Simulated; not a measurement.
# Molecular dynamics, with input and output: C4H7N

System: C4H7N, SMILES C=C=C(C)N.
Method: RKS BLYP-d3bj/def2-SVP.

The geometry comes from this level: PBE0-D4/def2-TZVP. Figures and captions count atoms from 1; the log counts them from 0 in places.

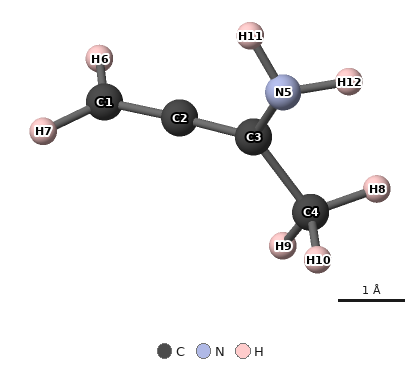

Fig. 1: The starting structure (ball-and-stick view, seen at a tilt; atoms are numbered from 1 in the order of the input). Bond lengths as drawn: C–C 1.30 to 1.50 Å, C–H 1.09 to 1.10 Å, C–N 1.40 Å and H–N 1.01 Å.

### Results in brief

| quantity | value |
| --- | --- |
| outcome | finished |
| mean temperature over the second half | 169 K |
| trajectory | 30 steps, 15 fs |
| ensemble | nvt_langevin |
| temperature in the input | 300 K |
| time step | 0.5 fs |
| potential energy (last step) | −5743.7467 eV |
| mean-field energy (last step) | −5743.2943 eV |
| dispersion energy (last step) | −0.4524 eV |
| SCF solution under orbital rotations (last step) | stable |
| largest force (length of the vector) (last step) | 2.464 eV/Å |
| dipole moment (last step) | 1.27 D |
| hardware | 4 threads of INTEL XEON PLATINUM @ 2.10GHz, 23 GiB of memory available, shared host |
| wall time | 20 s (CPU time 69 s) |
| peak memory | 0.15 GiB |

So short a trajectory is not equilibrated. The logged temperature at the start can lie below the typed one, since it is counted over all degrees of freedom. The temperature stays far from the 300 K of the thermostat over the second half: the run isn't equilibrated.

### The input
```yaml
crystal:
  periodic: [false, false, false]
  atoms:
    - {symbol: C, position_ang: [-0.270995, 1.955248, -1.153540]}
    - {symbol: C, position_ang: [-0.124970, 0.799087, -0.573129]}
    - {symbol: C, position_ang: [0.082318, -0.353063, 0.015165]}
    - {symbol: C, position_ang: [0.213567, -0.468541, 1.502141]}
    - {symbol: N, position_ang: [0.273375, -1.556334, -0.682570]}
    - {symbol: H, position_ang: [-1.253155, 2.386758, -1.335374]}
    - {symbol: H, position_ang: [0.583794, 2.543168, -1.482905]}
    - {symbol: H, position_ang: [-0.548388, -1.145830, 1.903974]}
    - {symbol: H, position_ang: [0.095806, 0.501335, 1.981316]}
    - {symbol: H, position_ang: [1.192869, -0.880347, 1.762206]}
    - {symbol: H, position_ang: [0.023411, -1.496330, -1.658367]}
    - {symbol: H, position_ang: [-0.190432, -2.340452, -0.244816]}
basis:
  gaussian: {orbitals: def2-SVP}
hamiltonian: {xc: {name: BLYP}, dispersion: d3bj}
md: {timestep: 0.5 fs, n_steps: 30, ensemble: nvt_langevin, temperature: 300, initial_velocities: maxwell_boltzmann, friction: 0.01, seed: 178}
```

Command:
```bash
dft run in.yaml --threads 4 --pin off --events-out ev --progress --plain --max-ram 10444MiB
```

### Log
```
Functional definition: BLYP
  name "BLYP"
  cite "Becke, Phys. Rev. A 38, 3098 (1988) doi:10.1103/PhysRevA.38.3098"
  cite "Lee, Yang & Parr, Phys. Rev. B 37, 785 (1988) doi:10.1103/PhysRevB.37.785"
  parameter beta = 0.0042
  parameter a = 0.04918
  parameter b = 0.132
  parameter c = 0.2533
  parameter d = 0.349
  exchange = b88_x(beta = beta)
  correlation = lyp_c(a = a, b = b, c = c, d = d)
1210 factors; their error is unknown
mean field evaluation 1: about -5729.7547 eV, gradient 7.4e1 eV
mean field evaluation 2: about -5715.7778 eV, gradient 1.0e2 eV
mean field evaluation 4: about -5743.2034 eV, gradient 1.1e1 eV
mean field evaluation 8: about -5743.4529 eV, gradient 3.3e-1 eV
mean field evaluation 16: about -5743.4531 eV, gradient 4.6e-5 eV
mean field -5743.45312271 eV, -211.0680092072 hartree, gradient 4.6e-5 eV, S^2 0.000000; 0 other end points of the search recorded, 0 dependent functions left out
the calculation of the forces begins
reference -5743.45344400 eV, -211.0680210143 hartree; 19, 19 occupied and 86, 86 virtual orbitals, 1210 factors
md step     0: t =     0.00 fs  T =   275.0 K  F+E_penalty+E_count = -5743.91990268 eV  E_kin = 0.426558 eV  (28 SCF iters)
these checks for a lower state are left out or cut short: starts, cluster_reference, orbital_swaps, neighbouring_geometries, increment
1210 factors; their error is unknown
mean field -5743.44128153 eV, -211.0675740519 hartree, gradient 2.6e-5 eV, S^2 0.000000; 0 other end points of the search recorded, 0 dependent functions left out
the calculation of the forces begins
reference -5743.44160292 eV, -211.0675858628 hartree; 19, 19 occupied and 86, 86 virtual orbitals, 1210 factors
md step     1: t =     0.50 fs  T =   270.6 K  F+E_penalty+E_count = -5743.90778461 eV  E_kin = 0.419721 eV  (32 SCF iters)
[... from here on the SCF iterations and repeated set-up lines of each step are left out, up to the last step ...]
md step     2: t =     1.00 fs  T =   246.9 K  F+E_penalty+E_count = -5743.89183915 eV  E_kin = 0.382904 eV  (32 SCF iters)
md step     3: t =     1.50 fs  T =   229.8 K  F+E_penalty+E_count = -5743.87999452 eV  E_kin = 0.356397 eV  (32 SCF iters)
md step     4: t =     2.00 fs  T =   228.6 K  F+E_penalty+E_count = -5743.87690074 eV  E_kin = 0.354608 eV  (32 SCF iters)
md step     5: t =     2.50 fs  T =   224.5 K  F+E_penalty+E_count = -5743.87952656 eV  E_kin = 0.348182 eV  (32 SCF iters)
md step     6: t =     3.00 fs  T =   226.0 K  F+E_penalty+E_count = -5743.88590936 eV  E_kin = 0.350558 eV  (32 SCF iters)
md step     7: t =     3.50 fs  T =   245.7 K  F+E_penalty+E_count = -5743.89275913 eV  E_kin = 0.381086 eV  (33 SCF iters)
md step     8: t =     4.00 fs  T =   236.8 K  F+E_penalty+E_count = -5743.89182641 eV  E_kin = 0.367357 eV  (33 SCF iters)
md step     9: t =     4.50 fs  T =   221.8 K  F+E_penalty+E_count = -5743.88156929 eV  E_kin = 0.344088 eV  (33 SCF iters)
md step    10: t =     5.00 fs  T =   212.6 K  F+E_penalty+E_count = -5743.86420938 eV  E_kin = 0.329797 eV  (33 SCF iters)
md step    11: t =     5.50 fs  T =   203.0 K  F+E_penalty+E_count = -5743.84202804 eV  E_kin = 0.314895 eV  (33 SCF iters)
md step    12: t =     6.00 fs  T =   188.8 K  F+E_penalty+E_count = -5743.81977914 eV  E_kin = 0.292904 eV  (33 SCF iters)
md step    13: t =     6.50 fs  T =   187.4 K  F+E_penalty+E_count = -5743.80113998 eV  E_kin = 0.290678 eV  (33 SCF iters)
md step    14: t =     7.00 fs  T =   186.3 K  F+E_penalty+E_count = -5743.78810215 eV  E_kin = 0.289023 eV  (33 SCF iters)
md step    15: t =     7.50 fs  T =   180.0 K  F+E_penalty+E_count = -5743.78135329 eV  E_kin = 0.279148 eV  (34 SCF iters)
md step    16: t =     8.00 fs  T =   183.2 K  F+E_penalty+E_count = -5743.78003672 eV  E_kin = 0.284204 eV  (34 SCF iters)
md step    17: t =     8.50 fs  T =   189.2 K  F+E_penalty+E_count = -5743.78139586 eV  E_kin = 0.293516 eV  (31 SCF iters)
md step    18: t =     9.00 fs  T =   187.7 K  F+E_penalty+E_count = -5743.78279219 eV  E_kin = 0.291085 eV  (33 SCF iters)
md step    19: t =     9.50 fs  T =   183.3 K  F+E_penalty+E_count = -5743.78335433 eV  E_kin = 0.284285 eV  (33 SCF iters)
md step    20: t =    10.00 fs  T =   175.8 K  F+E_penalty+E_count = -5743.78082679 eV  E_kin = 0.272652 eV  (33 SCF iters)
md step    21: t =    10.50 fs  T =   167.4 K  F+E_penalty+E_count = -5743.77630699 eV  E_kin = 0.259708 eV  (34 SCF iters)
md step    22: t =    11.00 fs  T =   160.9 K  F+E_penalty+E_count = -5743.77114264 eV  E_kin = 0.249596 eV  (33 SCF iters)
md step    23: t =    11.50 fs  T =   164.8 K  F+E_penalty+E_count = -5743.76479201 eV  E_kin = 0.255693 eV  (33 SCF iters)
md step    24: t =    12.00 fs  T =   164.0 K  F+E_penalty+E_count = -5743.75776721 eV  E_kin = 0.254405 eV  (34 SCF iters)
md step    25: t =    12.50 fs  T =   159.4 K  F+E_penalty+E_count = -5743.75072390 eV  E_kin = 0.247294 eV  (33 SCF iters)
md step    26: t =    13.00 fs  T =   166.0 K  F+E_penalty+E_count = -5743.74522328 eV  E_kin = 0.257523 eV  (33 SCF iters)
md step    27: t =    13.50 fs  T =   158.9 K  F+E_penalty+E_count = -5743.74046469 eV  E_kin = 0.246416 eV  (34 SCF iters)
md step    28: t =    14.00 fs  T =   145.8 K  F+E_penalty+E_count = -5743.73955044 eV  E_kin = 0.226148 eV  (33 SCF iters)
md step    29: t =    14.50 fs  T =   154.3 K  F+E_penalty+E_count = -5743.74381411 eV  E_kin = 0.239306 eV  (34 SCF iters)
these checks for a lower state are left out or cut short: starts, cluster_reference, orbital_swaps, neighbouring_geometries, increment
1210 factors; their error is unknown
mean field -5743.29398925 eV, -211.0621611604 hartree, gradient 9.7e-6 eV, S^2 0.000000; 0 other end points of the search recorded, 0 dependent functions left out
the calculation of the forces begins
reference -5743.29431430 eV, -211.0621731057 hartree; 19, 19 occupied and 86, 86 virtual orbitals, 1210 factors
1210 factors; their error is unknown
mean field evaluation 256: about -5743.3578 eV, gradient 8.7e-1 eV
mean field -5743.29398925 eV, -211.0621611604 hartree, gradient 2.8e-5 eV, S^2 0.000000; 1 other end points of the search recorded, 0 dependent functions left out
the calculation of the forces begins
reference -5743.29431430 eV, -211.0621731057 hartree; 19, 19 occupied and 86, 86 virtual orbitals, 1210 factors
md step    30: t =    15.00 fs  T =   160.1 K  F+E_penalty+E_count = -5743.74638529 eV  E_kin = 0.248275 eV  (30 SCF iters)
```

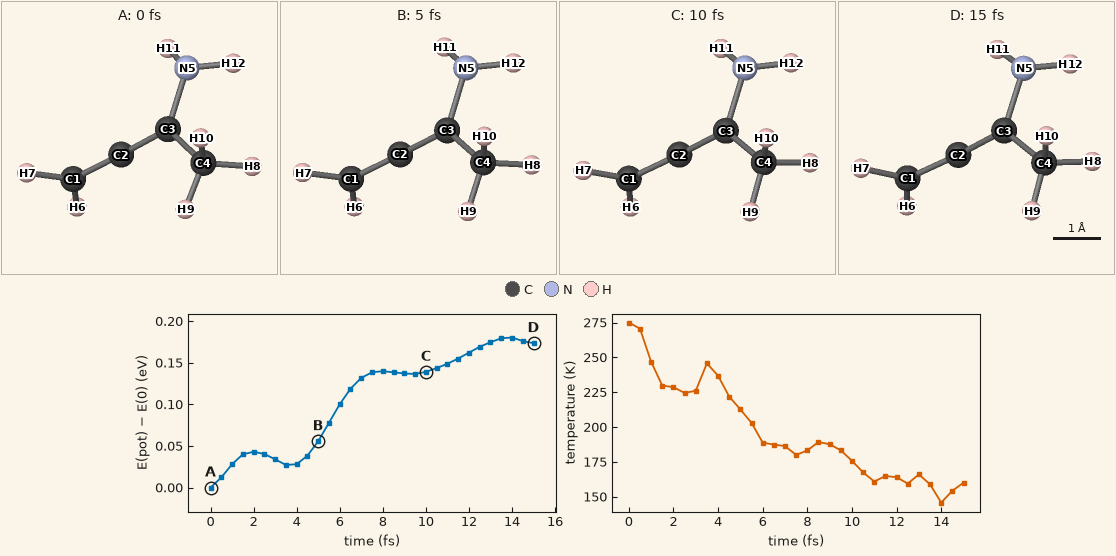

Fig. 2: Frames of the molecular dynamics (ball-and-stick, seen at a tilt) above the curves, on which the letters mark them. The trajectory kept here has 31 frames over 15 fs. The temperature starts at 275 K, ranges from 146 to 275 K and averages 169 K over the second half. The potential energy ends 0.174 eV above its first value. After an unweighted best fit of the last frame on the first, the root-mean-square displacement is 0.15 Å.

```
Total energy: -5743.74671034 eV, -211.0787983536 hartree
Atom 0 at    -0.211517     2.016518    -1.224193 Å, force     1.918418    -1.439062     0.567755 eV/Å
Atom 1 at    -0.134605     0.824219    -0.607884 Å, force     0.220790     0.547085     0.934598 eV/Å
Atom 2 at     0.141096    -0.324660     0.061355 Å, force    -0.590329     0.193401    -0.784426 eV/Å
Atom 3 at     0.214180    -0.560823     1.592438 Å, force     0.453201    -0.836417    -0.796062 eV/Å
Atom 4 at     0.258535    -1.535945    -0.712968 Å, force     0.084941     0.047407    -0.252357 eV/Å
Atom 5 at    -1.118145     2.535462    -1.467722 Å, force    -1.034864     0.405658    -0.132172 eV/Å
Atom 6 at     0.743800     2.530968    -1.539564 Å, force    -0.578666    -0.259842     0.074528 eV/Å
Atom 7 at    -0.605209    -1.278419     1.825322 Å, force    -0.045614     0.109797     0.175741 eV/Å
Atom 8 at     0.077305     0.335780     2.200957 Å, force    -0.033557     0.410229     0.059221 eV/Å
Atom 9 at     1.165695    -1.107297     1.917700 Å, force    -0.656446     0.623066    -0.522840 eV/Å
Atom 10 at     0.137469    -1.344592    -1.730991 Å, force     0.017353    -0.188098     0.692861 eV/Å
Atom 11 at    -0.392787    -2.294379    -0.426665 Å, force     0.244772     0.386777    -0.016847 eV/Å
Dipole moment:    -0.179390    -0.194138     0.013412 e Å
```

### Trajectory as extended XYZ (Å, eV, eV/Å), 8 of the 31 frames kept, from step=0 to step=30
```
12
Properties=species:S:1:pos:R:3:forces:R:3 step=0 time_fs=0.0 energy=-5743.91990 temperature=275.0
C    -0.2710    1.9552   -1.1535   -0.0477   0.4197  -0.2209
C    -0.1250    0.7991   -0.5731   -0.0940   0.1816  -0.0508
C     0.0823   -0.3531    0.0152    0.0853  -0.5966   0.2332
C     0.2136   -0.4685    1.5021    0.0017   0.0548   0.0494
N     0.2734   -1.5563   -0.6826    0.5351  -0.0726   0.0440
H    -1.2532    2.3868   -1.3354   -0.5548   0.3126  -0.1263
H     0.5838    2.5432   -1.4829    0.4656   0.3923  -0.2277
H    -0.5484   -1.1458    1.9040   -0.3687  -0.3494   0.2363
H     0.0958    0.5013    1.9813   -0.0562   0.4699   0.2880
H     1.1929   -0.8803    1.7622    0.4835  -0.2249   0.1632
H     0.0234   -1.4963   -1.6584   -0.1520  -0.0115  -0.6484
H    -0.1904   -2.3405   -0.2448   -0.2979  -0.5758   0.2599
12
Properties=species:S:1:pos:R:3:forces:R:3 step=4 time_fs=2.0 energy=-5743.87690 temperature=228.6
C    -0.2628    1.9637   -1.1588    1.5191   0.3925  -0.2957
C    -0.1300    0.8017   -0.5819    0.1125  -0.1381   0.4223
C     0.0849   -0.3478    0.0331    0.1603  -0.4569  -0.7859
C     0.2146   -0.4813    1.5127   -0.2806  -0.5832   0.2873
N     0.2691   -1.5550   -0.6922    0.7356   0.1104   1.4088
H    -1.2173    2.3861   -1.3470   -1.4898   0.7437  -0.2967
H     0.6122    2.5758   -1.4940   -0.2346  -0.2184   0.0715
H    -0.5951   -1.1610    1.8655    0.1009  -0.0555   0.1790
H     0.0654    0.4766    2.0048    0.0757   0.4943   0.3389
H     1.1869   -0.9373    1.7981   -0.0342   0.0832  -0.0022
H     0.0423   -1.4902   -1.6516   -0.3700   0.1988  -1.6448
H    -0.2216   -2.3358   -0.2779   -0.2948  -0.5708   0.3176
12
Properties=species:S:1:pos:R:3:forces:R:3 step=9 time_fs=4.5 energy=-5743.88157 temperature=221.8
C    -0.2505    1.9742   -1.1689    0.5562   0.8369  -0.5615
C    -0.1345    0.8049   -0.5899    0.2472  -0.1720   0.7699
C     0.0914   -0.3423    0.0512    0.1657  -0.2551  -1.6450
C     0.2178   -0.4990    1.5271   -0.4868  -0.4672   0.8004
N     0.2645   -1.5531   -0.6981   -0.0964  -0.3962   0.2539
H    -1.2326    2.4235   -1.3824   -0.1877   0.1307   0.0166
H     0.6347    2.5962   -1.5123   -0.5449  -0.5238   0.2062
H    -0.6411   -1.1745    1.8183    0.5262   0.1344   0.2493
H     0.0356    0.4657    2.0493    0.2995  -0.2068  -0.0324
H     1.1901   -0.9963    1.8457   -0.7040   0.4581  -0.2654
H     0.0587   -1.4741   -1.7054    0.0085   0.1484   0.3180
H    -0.2733   -2.3500   -0.3058    0.2165   0.3127  -0.1099
12
Properties=species:S:1:pos:R:3:forces:R:3 step=13 time_fs=6.5 energy=-5743.80114 temperature=187.4
C    -0.2387    1.9846   -1.1801   -0.9433   0.4375  -0.3585
C    -0.1346    0.8072   -0.5938    0.2471   0.1367   0.7947
C     0.0995   -0.3386    0.0595    0.1649  -0.1178  -1.8293
C     0.2231   -0.5141    1.5406   -0.7478   0.1183   0.8243
N     0.2613   -1.5515   -0.7004   -0.2588  -0.3067  -0.5936
H    -1.2545    2.4609   -1.4102    0.9231  -0.4140   0.2932
H     0.6368    2.5797   -1.5167   -0.0543  -0.1458  -0.0153
H    -0.6517   -1.1833    1.7854    0.4986   0.0749   0.4099
H     0.0314    0.4570    2.0941    0.3887  -0.7293  -0.3895
H     1.1801   -1.0252    1.8753   -0.6484   0.4442  -0.3320
H     0.0816   -1.4513   -1.7409    0.1299   0.0164   1.3956
H    -0.2990   -2.3496   -0.3276    0.3005   0.4856  -0.1994
12
Properties=species:S:1:pos:R:3:forces:R:3 step=17 time_fs=8.5 energy=-5743.78140 temperature=189.2
C    -0.2299    1.9963   -1.1939   -1.7538  -0.5304   0.1616
C    -0.1351    0.8086   -0.5956    0.1927   0.6668   0.6419
C     0.1084   -0.3352    0.0644    0.1439  -0.1153  -1.7055
C     0.2271   -0.5297    1.5567   -1.2603   0.7974   0.1934
N     0.2582   -1.5498   -0.7043    0.2463   0.2944  -0.1585
H    -1.2510    2.4907   -1.4346    1.2339  -0.6089   0.3897
H     0.6422    2.5550   -1.5175    0.5759   0.3248  -0.2900
H    -0.6444   -1.1926    1.7651    0.1881  -0.1377   0.5587
H     0.0350    0.4328    2.1271    0.3434  -0.7318  -0.4563
H     1.1507   -1.0331    1.8916    0.1398   0.0241  -0.1371
H     0.1066   -1.4271   -1.7269    0.0122   0.0294   0.7179
H    -0.3077   -2.3338   -0.3610   -0.0622  -0.0127   0.0843
12
Properties=species:S:1:pos:R:3:forces:R:3 step=21 time_fs=10.5 energy=-5743.77631 temperature=167.4
C    -0.2256    2.0082   -1.2062   -0.6822  -1.2990   0.5207
C    -0.1365    0.8122   -0.5997    0.1838   0.8479   0.6676
C     0.1173   -0.3326    0.0677    0.0244  -0.0087  -1.5744
C     0.2272   -0.5423    1.5719   -1.4499   1.0053  -0.6601
N     0.2555   -1.5473   -0.7097    0.7183   0.5347   1.3904
H    -1.2028    2.5008   -1.4534    0.3871  -0.2511   0.2256
H     0.6683    2.5448   -1.5217    0.4582   0.2662  -0.2558
H    -0.6281   -1.2030    1.7691   -0.2495  -0.3870   0.5926
H     0.0473    0.3940    2.1478    0.1830  -0.1877  -0.2075
H     1.1231   -1.0417    1.9052    0.9261  -0.3796   0.0488
H     0.1265   -1.4033   -1.6913   -0.1980   0.1991  -1.0028
H    -0.3222   -2.3178   -0.3877   -0.3013  -0.3402   0.2549
12
Properties=species:S:1:pos:R:3:forces:R:3 step=26 time_fs=13.0 energy=-5743.74522 temperature=166.0
C    -0.2221    2.0172   -1.2180    1.9648  -1.9872   0.8190
C    -0.1367    0.8188   -0.6051    0.1958   0.7580   0.8177
C     0.1306   -0.3282    0.0670   -0.2991   0.1415  -1.2494
C     0.2203   -0.5535    1.5865   -0.2674  -0.1331  -1.2464
N     0.2557   -1.5423   -0.7131    0.5546   0.3697   1.1646
H    -1.1306    2.5086   -1.4605   -1.4307   0.6385  -0.2280
H     0.7138    2.5373   -1.5358   -0.2642  -0.1191  -0.0099
H    -0.6109   -1.2310    1.7980   -0.4560  -0.4248   0.4430
H     0.0640    0.3438    2.1696   -0.0249   0.7447   0.2943
H     1.1352   -1.0726    1.9146    0.3089   0.0107  -0.2085
H     0.1418   -1.3681   -1.6988   -0.1638   0.0764  -0.7071
H    -0.3611   -2.3007   -0.4090   -0.1180  -0.0754   0.1107
12
Properties=species:S:1:pos:R:3:forces:R:3 step=30 time_fs=15.0 energy=-5743.74639 temperature=160.1
C    -0.2115    2.0165   -1.2242    1.9184  -1.4391   0.5678
C    -0.1346    0.8242   -0.6079    0.2208   0.5471   0.9346
C     0.1411   -0.3247    0.0614   -0.5903   0.1934  -0.7844
C     0.2142   -0.5608    1.5924    0.4532  -0.8364  -0.7961
N     0.2585   -1.5359   -0.7130    0.0849   0.0474  -0.2524
H    -1.1181    2.5355   -1.4677   -1.0349   0.4057  -0.1322
H     0.7438    2.5310   -1.5396   -0.5787  -0.2598   0.0745
H    -0.6052   -1.2784    1.8253   -0.0456   0.1098   0.1757
H     0.0773    0.3358    2.2010   -0.0336   0.4102   0.0592
H     1.1657   -1.1073    1.9177   -0.6564   0.6231  -0.5228
H     0.1375   -1.3446   -1.7310    0.0174  -0.1881   0.6929
H    -0.3928   -2.2944   -0.4267    0.2448   0.3868  -0.0168
```

Hardware: 4 threads of Intel Xeon Platinum 8581C. The machine was shared with other jobs. The program was a development build.
